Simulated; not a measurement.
# GaBH (quartet): one geometry, many settings

Aim: run GaBH (quartet) at one geometry under a spread of methods and options, and see what each costs and gives.

Method: the settings change from run to run; program: unnamed code, Gaussian basis.

17 further runs of the same task are left out: 5 that didn't finish, 12 set aside as unsound or not needed. Runs told in other sessions of the task aren't counted.

### Step 1. What is computed

The geometry is a PBE0/def2-TZVP stationary point (not a proven minimum). No spin-orbit coupling is included. The filled d shell of Ga may be among the frozen orbitals whatever the setting's name suggests.

3 atoms, charge 0, spin multiplicity 4.

Atoms are counted from 1 here; the program's logs count them from 0.

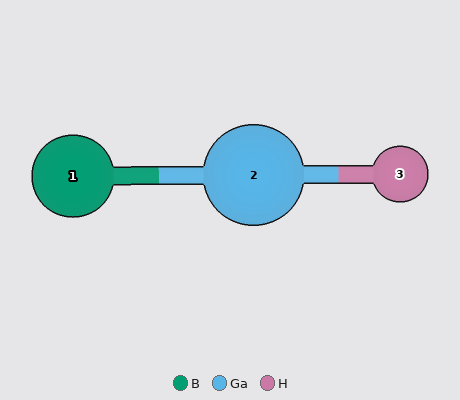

The structure; boron teal, gallium blue, hydrogen pink; atoms are numbered from 1 in the order of the file.

### Step 2. MP2 on UHF/6-31G

The input, in.yaml:

```yaml
crystal:
  periodic: [false, false, false]
  atoms:
    - {symbol: B, position_ang: [0.000000, 0.000000, 1.782800]}
    - {symbol: Ga, position_ang: [0.000000, 0.000000, -0.119700]}
    - {symbol: H, position_ang: [0.000000, 0.000000, -1.663100]}
basis:
  gaussian: {orbitals: 6-31G}
magnetization: {spin_polarized: true, initial_magnetization: 3}
correlation: {method: mp2, electrons: outside_noble_gas}
```

The run is started by

```
$ dft run in.yaml --threads 1 --pin off --events-out ev --progress --plain --max-ram 2393MiB
```

Output:

```text
Functional definition: HF
  name "HF"
  cite "Fock, Z. Phys. 61, 126 (1930) doi:10.1007/BF01340294"
  parent pbe
  exchange = exact_x
  correlation = 0
410 factors; integrals over basis functions are off by at most 5.7e-4 eV
mean field evaluation 1: about -53007.2748 eV, gradient 7.2e0 eV
mean field evaluation 2: about -53007.3015 eV, gradient 7.2e0 eV
mean field evaluation 4: about -53008.4697 eV, gradient 2.6e0 eV
mean field evaluation 8: about -53008.6608 eV, gradient 2.3e-1 eV
mean field evaluation 16: about -53007.3220 eV, gradient 4.9e0 eV
mean field -53008.66276329 eV, -1948.0324259888 hartree, gradient 1.5e-6 eV, S^2 3.753284; 2 other end points of the search recorded, 0 dependent functions left out
15 core orbitals not correlated: weight in the atoms' cores, before any rotation towards them, 0.989 or more for the frozen orbitals, at most 0.004 for the correlated occupied ones
reference -53008.66276329 eV, -1948.0324259888 hartree; 5, 2 occupied and 20, 23 virtual orbitals, 410 factors
second order -1.57049136 eV of doubles, -0.00000000 eV of singles
Total energy: -53010.23325465 eV, -1948.0901404817 hartree
```

Run time: 0.54 s. Hardware: 1 thread of AMD EPYC 7B13, shared host.

From the report: ⟨S²⟩ of the determinant 3.753 (pure quartet: 3.75).

### Step 3. CASCI(7,7)/STO-3G

The input, in.yaml:

```yaml
crystal:
  periodic: [false, false, false]
  atoms:
    - {symbol: B, position_ang: [0.000000, 0.000000, 1.782800]}
    - {symbol: Ga, position_ang: [0.000000, 0.000000, -0.119700]}
    - {symbol: H, position_ang: [0.000000, 0.000000, -1.663100]}
basis:
  gaussian: {orbitals: STO-3G}
magnetization: {spin_polarized: false, initial_magnetization: 3}
correlation: {active_space: {window: {electrons: 7, orbitals: 7}, fixed_orbitals: true, states: [{multiplicity: 4, weights: [0.5, 1]}], root: 1}}
```

Same command.

Output:

```text
Functional definition: HF
  name "HF"
  cite "Fock, Z. Phys. 61, 126 (1930) doi:10.1007/BF01340294"
  parent pbe
  exchange = exact_x
  correlation = 0
313 factors; integrals over basis functions are off by at most 4.1e-8 eV
mean field evaluation 1: about -52398.1675 eV, gradient 9.5e0 eV
mean field evaluation 2: about -52398.1803 eV, gradient 9.5e0 eV
mean field evaluation 4: about -52399.7736 eV, gradient 3.0e0 eV
mean field evaluation 8: about -52399.9164 eV, gradient 1.5e-1 eV
mean field evaluation 16: about -52401.3047 eV, gradient 1.2e0 eV
mean field evaluation 32: about -52401.8001 eV, gradient 8.4e-5 eV
mean field evaluation 64: about -52401.3263 eV, gradient 6.0e-6 eV
mean field evaluation 96: about -52401.7996 eV, gradient 2.4e-1 eV
mean field evaluation 128: about -52401.7993 eV, gradient 1.9e-1 eV
mean field evaluation 160: about -52400.8312 eV, gradient 7.7e0 eV
mean field evaluation 192: about -52399.8616 eV, gradient 1.3e0 eV
mean field -52401.80005617 eV, -1925.7306328483 hartree, gradient 1.9e-6 eV, S^2 3.750000; 20 other end points of the search recorded, 0 dependent functions left out
reference -52401.80005617 eV, -1925.7306328483 hartree; 20, 17 occupied and 4, 7 virtual orbitals, 313 factors
state -52403.19532721 eV, -1925.7819081136 hartree
state -52403.13691331 eV, -1925.7797614421 hartree
Total energy: -52403.13691331 eV, -1925.7797614421 hartree
```

Wall time 1.5 s (1 thread of AMD EPYC 7B13, shared host).

From the report: 108 determinants; active occupations (of the averaged states) 1.99, 1.55, 1.26, 1.00, 1.00, 0.12, 0.08.

### Step 4. BCCD(T)/6-31G

The input, in.yaml:

```yaml
crystal:
  periodic: [false, false, false]
  atoms:
    - {symbol: B, position_ang: [0.000000, 0.000000, 1.782800]}
    - {symbol: Ga, position_ang: [0.000000, 0.000000, -0.119700]}
    - {symbol: H, position_ang: [0.000000, 0.000000, -1.663100]}
basis:
  gaussian: {orbitals: 6-31G}
magnetization: {spin_polarized: false, initial_magnetization: 3}
hamiltonian: {xc: {name: PBE}}
correlation: {method: bccd_t, electrons: outside_noble_gas}
```

The command is unchanged.

Output:

```text
Functional definition: PBE
  name "PBE"
  cite "Perdew, Burke & Ernzerhof, Phys. Rev. Lett. 77, 3865 (1996) doi:10.1103/PhysRevLett.77.3865"
  parent pbe
  parameter kappa = 0.804
  parameter beta = 0.06672455060314922
  exchange = pbe_x(kappa = kappa, mu = beta*pi^2/3)
  correlation = pbe_c(beta = beta)
410 factors; integrals over basis functions are off by at most 5.7e-4 eV
mean field evaluation 1: about -53045.6115 eV, gradient 2.2e1 eV
mean field evaluation 2: about -53045.6096 eV, gradient 2.2e1 eV
mean field evaluation 4: about -53045.7427 eV, gradient 1.1e1 eV
mean field evaluation 8: about -53046.7396 eV, gradient 1.3e-1 eV
mean field evaluation 16: about -53046.7398 eV, gradient 9.1e-6 eV
mean field -53046.73977024 eV, -1949.4317301847 hartree, gradient 9.1e-6 eV, S^2 3.750000; 0 other end points of the search recorded, 0 dependent functions left out
mean field evaluation 32: about -53008.6412 eV, gradient 5.4e-1 eV
15 core orbitals not correlated: weight in the atoms' cores, before any rotation towards them, 0.982 or more for the frozen orbitals, at most 0.005 for the correlated occupied ones
reference -53008.01578283 eV, -1948.0086498954 hartree; 5, 2 occupied and 20, 23 virtual orbitals, 410 factors
second order -1.81925180 eV of doubles, -0.28029129 eV of singles
cycle   1  -2.37201447 eV  change   -2.8e-1 eV  update   5.5e-2
cycle   2  -2.49149003 eV  change   -1.2e-1 eV  update   2.1e-2
cycle   3  -2.51742539 eV  change   -2.6e-2 eV  update   8.4e-3
cycle   4  -2.52096159 eV  change   -3.5e-3 eV  update   3.8e-3
cycle   5  -2.52185738 eV  change   -9.0e-4 eV  update   1.5e-3
cycle   6  -2.52184197 eV  change    1.5e-5 eV  update   5.2e-4
cycle   7  -2.52191663 eV  change   -7.5e-5 eV  update   1.7e-4
cycle   8  -2.52195521 eV  change   -3.9e-5 eV  update   5.1e-5
cycle   9  -2.52194929 eV  change    5.9e-6 eV  update   2.0e-5
cycle  10  -2.52195499 eV  change   -5.7e-6 eV  update   8.2e-6
perturbative correction -0.06673612 eV, -0.0024525072 hartree
Total energy: -53010.60447394 eV, -1948.1037825391 hartree
```

It took 1.6 s on 1 thread of AMD EPYC 7B13, shared host.

From the report: correlation -2.5887 eV; largest double amplitude 0.09.

### Step 5. HF (UHF)/def2-SVPD

The input, in.yaml:

```yaml
crystal:
  periodic: [false, false, false]
  atoms:
    - {symbol: B, position_ang: [0.000000, 0.000000, 1.782800]}
    - {symbol: Ga, position_ang: [0.000000, 0.000000, -0.119700]}
    - {symbol: H, position_ang: [0.000000, 0.000000, -1.663100]}
basis:
  gaussian: {orbitals: def2-SVPD}
magnetization: {spin_polarized: true, initial_magnetization: 3}
hamiltonian: {xc: hf}
output: {forces: true, orbitals: {seedname: orbitals}}
```

Launched as before.

Output:

```text
Functional definition: HF
  name "HF"
  cite "Fock, Z. Phys. 61, 126 (1930) doi:10.1007/BF01340294"
  parent pbe
  exchange = exact_x
  correlation = 0
643 factors; integrals over basis functions are off by at most 1.5e-3 eV
mean field evaluation 1: about -53009.1448 eV, gradient 7.6e0 eV
mean field evaluation 2: about -53009.1567 eV, gradient 7.6e0 eV
mean field evaluation 4: about -53010.3451 eV, gradient 2.7e0 eV
mean field evaluation 8: about -53010.5546 eV, gradient 2.8e-1 eV
mean field -53010.55804254 eV, -1948.1020762164 hartree, gradient 4.5e-5 eV, S^2 3.754524; 0 other end points of the search recorded, 0 dependent functions left out
the calculation of the forces begins
reference -53010.55804254 eV, -1948.1020762164 hartree; 20, 17 occupied and 46, 49 virtual orbitals, 643 factors
Total energy: -53010.55804254 eV, -1948.1020762164 hartree
Atom 0 at     0.000000     0.000000     1.782800 Å, force    -0.000000    -0.000000     0.115072 eV/Å
Atom 1 at     0.000000     0.000000    -0.119700 Å, force     0.000000     0.000000    -0.046477 eV/Å
Atom 2 at     0.000000     0.000000    -1.663100 Å, force    -0.000000     0.000000    -0.068595 eV/Å
Dipole moment:    -0.000000    -0.000000    -0.541938 e Å
```

Run time: 1.1 s. Hardware: 1 thread of AMD EPYC 7B13, shared host.

From the report: ⟨S²⟩ of the determinant 3.755 (pure quartet: 3.75).

### Step 6. CASSCF(7,6)/6-31G*

The input, in.yaml:

```yaml
crystal:
  periodic: [false, false, false]
  atoms:
    - {symbol: B, position_ang: [0.000000, 0.000000, 1.782800]}
    - {symbol: Ga, position_ang: [0.000000, 0.000000, -0.119700]}
    - {symbol: H, position_ang: [0.000000, 0.000000, -1.663100]}
basis:
  gaussian: {orbitals: "6-31G*"}
magnetization: {spin_polarized: false, initial_magnetization: 3}
correlation: {active_space: {window: {electrons: 7, orbitals: 6}, states: [{multiplicity: 4, weights: [1, 1, 1, 0.5]}, {multiplicity: 6, weights: [1]}], root: 1}}
scf: {lower_state_search: off}
output: {forces: true}
```

The command is unchanged.

Output:

```text
Functional definition: HF
  name "HF"
  cite "Fock, Z. Phys. 61, 126 (1930) doi:10.1007/BF01340294"
  parent pbe
  exchange = exact_x
  correlation = 0
these checks for a lower state are left out or cut short: stability, starts, cluster_reference, orbital_swaps, neighbouring_geometries, increment
837 factors; integrals over basis functions are off by at most 1.2e-7 eV
mean field evaluation 1: about -53008.4128 eV, gradient 8.4e0 eV
mean field evaluation 2: about -53008.4350 eV, gradient 8.5e0 eV
mean field evaluation 4: about -53009.8469 eV, gradient 2.7e0 eV
mean field evaluation 8: about -53010.0273 eV, gradient 5.0e-1 eV
mean field evaluation 16: about -53010.0354 eV, gradient 3.0e-6 eV
mean field -53010.03539909 eV, -1948.0828694241 hartree, gradient 3.0e-6 eV, S^2 3.750000; 0 other end points of the search recorded, 0 dependent functions left out
reference -53010.03539909 eV, -1948.0828694241 hartree; 20, 17 occupied and 32, 35 virtual orbitals, 837 factors
state -53010.04478096 eV, -1948.0832142015 hartree
state -53007.25107752 eV, -1947.9805474936 hartree
state -53006.33594671 eV, -1947.9469170566 hartree
state -53005.74324803 eV, -1947.9251357818 hartree
state -53003.72376764 eV, -1947.8509212466 hartree
the calculation of the forces begins
Total energy: -53007.25107752 eV, -1947.9805474936 hartree
Atom 0 at     0.000000     0.000000     1.782800 Å, force    -0.000000     0.000000     4.140725 eV/Å
Atom 1 at     0.000000     0.000000    -0.119700 Å, force     0.000000    -0.000000    -4.337904 eV/Å
Atom 2 at     0.000000     0.000000    -1.663100 Å, force    -0.000000     0.000000     0.197179 eV/Å
Dipole moment:    -0.000000     0.000000     0.211153 e Å
Checks for a lower state left out: stability, starts, cluster_reference, orbital_swaps, neighbouring_geometries, increment
```

It took 2 s on 1 thread of AMD EPYC 7B13, shared host.

From the report: 90 determinants; active occupations (of the averaged states) 2.00, 1.71, 0.94, 0.82, 0.78, 0.75.

### Step 7. NEVPT2(9,6)/6-31G

The input, in.yaml:

```yaml
crystal:
  periodic: [false, false, false]
  atoms:
    - {symbol: B, position_ang: [0.000000, 0.000000, 1.782800]}
    - {symbol: Ga, position_ang: [0.000000, 0.000000, -0.119700]}
    - {symbol: H, position_ang: [0.000000, 0.000000, -1.663100]}
basis:
  gaussian: {orbitals: 6-31G, fitting: {mean_field: def2-universal-jkfit}, point_charges: [{charge: 1.00, position_ang: [3.348, 0.288, 0.145]}]}
magnetization: {spin_polarized: false, initial_magnetization: 3}
correlation: {method: sc_nevpt2, electrons: all, active_space: {window: {electrons: 9, orbitals: 6}}}
```

Launched as before.

Output:

```text
Functional definition: HF
  name "HF"
  cite "Fock, Z. Phys. 61, 126 (1930) doi:10.1007/BF01340294"
  parent pbe
  exchange = exact_x
  correlation = 0
359 factors; integrals over basis functions are off by at most 7.2e-2 eV
mean field evaluation 1: about -53007.0547 eV, gradient 8.9e0 eV
mean field evaluation 2: about -53008.2553 eV, gradient 5.5e0 eV
mean field evaluation 4: about -53008.7481 eV, gradient 1.2e0 eV
mean field evaluation 8: about -53008.7826 eV, gradient 2.8e-3 eV
mean field evaluation 16: about -53008.7660 eV, gradient 6.1e-1 eV
mean field -53008.78264805 eV, -1948.0368316725 hartree, gradient 2.2e-6 eV, S^2 3.750000; 4 other end points of the search recorded, 0 dependent functions left out
reference -53008.78264805 eV, -1948.0368316725 hartree; 20, 17 occupied and 20, 23 virtual orbitals, 359 factors
state -53008.78328018 eV, -1948.0368549027 hartree
state -53008.78328018 eV, -1948.0368549027 hartree; corrected -53016.03572147 eV, -1948.3033772045 hartree
WARN: 3 active orbitals are nearly empty or full. The corrections depend on them more than the energy does, and are more stable in an active space without them
Total energy: -53016.03572147 eV, -1948.3033772045 hartree
```

Wall time 1.2 s (1 thread of AMD EPYC 7B13, shared host).

From the report: 20 determinants; active occupations 2.00, 2.00, 2.00, 1.00, 1.00, 1.00. The report marks this result as in doubt.

[end of part 1 of 2]
